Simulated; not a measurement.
# Simulated emission lines of MoSi₂

MoSi₂ in the tetragonal space group I4/mmm; a = 3.200 Å and c = 7.861 Å. Computed with PBE (a plane-wave cutoff of 420 eV and 18 × 18 × 18 k-points); the density of states was taken on 24 × 24 × 24 k-points. Each emission line was made from the density of states around the emitting atom, broadened by 0.2 eV (Gaussian, full width), by the core hole's lifetime and by 0.03 eV more for each eV of depth, for the lifetime of the hole that is left in the band, without transition matrix elements; energies count from the Fermi level, not from the core level.

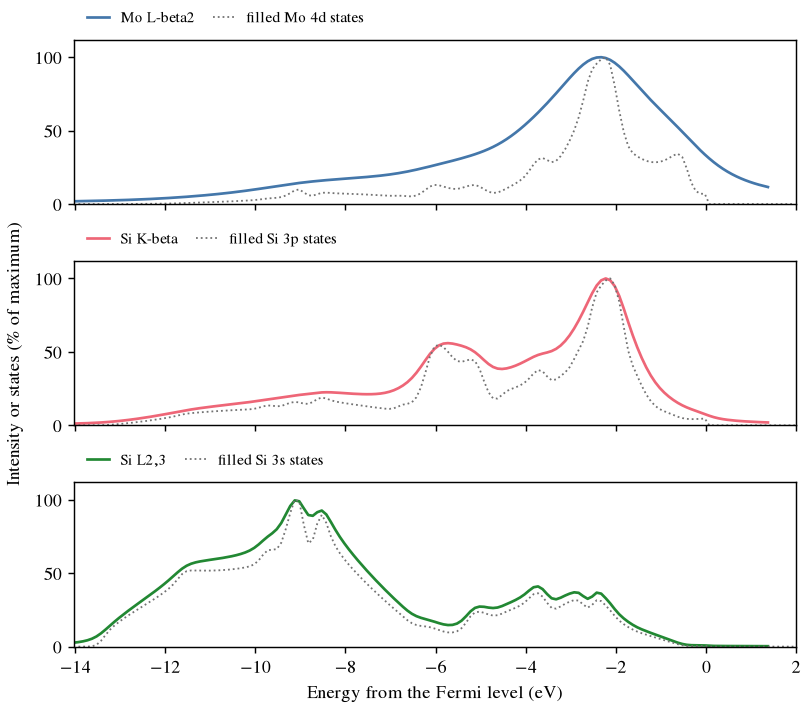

Maxima of at least 15 % of a line's height: Mo L-beta2 at −2.4 eV; Si K-beta at −8.4 eV (23 %), −5.8 eV (56 %) and −2.2 eV (100 %). Each line shows only some of the states around its own atom: Mo L-beta2 the d states of Mo; Si K-beta the p states of Si; Si L2,3 the s and d states of Si (this run's projection holds Si 3s alone).

Cost of the run (SCF and DOS, PBE, Si2Mo, 3 atoms, k-mesh 18×18×18, cutoff 420 eV, dense mesh 24×24×24): 28 s of wall time on 4 threads of Intel Xeon at 2.50GHz (Skylake/Cascade Lake), shared host.
